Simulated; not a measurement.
# Zone-centre vibrations of AlGaP₂

AlGaP₂, tetragonal, space group P4̄m2 (No. 115); a = 3.859 Å and c = 5.452 Å. Zone-centre modes computed with PBEsol by linear response (a plane-wave cutoff of 420 eV and 8 × 8 × 6 k-points), at the computed lattice constants. Each line is drawn with a width of 10 cm⁻¹, chosen for the plot; the lines are those of transverse modes, and the longitudinal ones of polar modes lie higher.

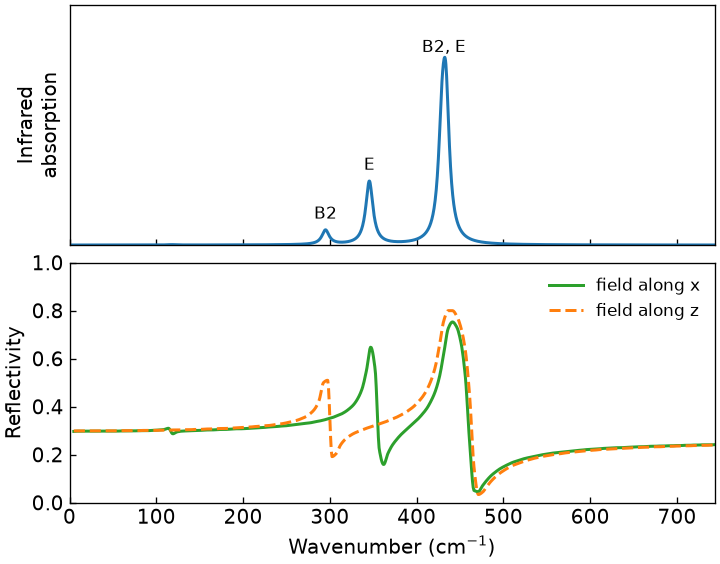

**At which wavenumber is the strongest infrared line?** 433.6 cm⁻¹.

**How many lines does the infrared spectrum show, counting those above 3 % of the strongest?** Four, although there are 9 optical modes at the zone centre.

| frequency (cm⁻¹) | modes | symmetry | infrared (strongest = 100) |
| --- | --- | --- | --- |
| 117.5 | 2 | E | 0.3 |
| 295.0 | 1 | B2 | 11 |
| 345.5 | 2 | E | 48 |
| 354.2 | 1 | A1 | 0 |
| 429.2 | 1 | B2 | 68 |
| 433.6 | 2 | E | 100 |

The reflectivity treats each mode as an oscillator whose damping is assumed to be 2 % of its frequency.

The structure is taken as given: this run doesn't tell whether it is the form that the compound takes at room conditions.

Measured cost: 95 s on 2 threads of Intel Xeon Platinum 8581C at 2.30GHz (Emerald Rapids), shared host (DFPT phonons, PBEsol, AlGaP2, 4 atoms, k-mesh 8×8×6, cutoff 420 eV).
